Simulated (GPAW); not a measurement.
Two runs on NaCl (Fm-3m).

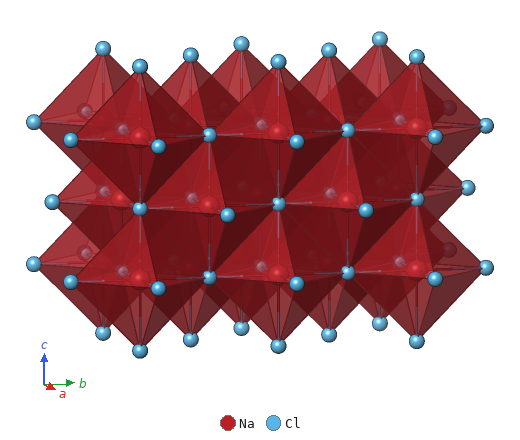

The structure (sodium red, chlorine blue). 1×2×1 conventional cells are drawn. Some periodic images of atoms are drawn too.

The database entry behind the starting cell differs from later determinations by our own check (an axis about 0.4 % short against later determinations), so it need not match the best structure at ambient conditions.

```xyz
2
Lattice="0.0000 2.8100 2.8100 2.8100 0.0000 2.8100 2.8100 2.8100 0.0000" Properties=species:S:1:pos:R:3 pbc="T T T"
Na    0.0000    0.0000    0.0000
Cl    2.8100    2.8100    2.8100
```

The cell and positions come from the Crystallography Open Database and are kept as given unless a step says otherwise.

The first (GPAW, one-shot HSE06 on PBE, PAW, 6×6×6 mesh, static) moved the gap on the mesh from 5.16 eV to 6.43 eV.

Question: What gap does the second give (GPAW, one-shot PBE0 on PBE, PAW, 6×6×6 mesh, static)?

7.22 eV, that is +0.79 eV from the first. A hybrid holds a fixed share of exchange, and no screening is computed.

Wall times in the study that this comes from, which may hold more runs than are used here (GPAW, NaCl, 2 atoms, cutoff 450 eV), all on 12 MPI ranks of Arm Neoverse V1, shared host:

| run | level | k-mesh | wall time |
| --- | --- | --- | --- |
| SCF | PBE | 8×8×8 | 4.6 s |
| hybrid levels | HSE06 on PBE | 6×6×6 | 3.5 s |
| hybrid levels | PBE0 on PBE | 6×6×6 | 3.7 s |

Each time is that of one step. Some steps read the files of earlier runs, which need not all be listed here.

[Paths, hosts, dates, memory and timing lines, banners, echoed tables and standing remarks are left out of the program output.]

[Logs are printed without paths, hosts, clocks, repeated set-up lines and the standing remarks that a program may print on its own settings, such as how far it seeks lower states.]

[Runs of the session that timed out or met a known fault of the program may be left out.]

[Hosts, paths, dates, database ids (printed as entryN), source tags and the programs' standing remarks are cut or masked in the printed files.]
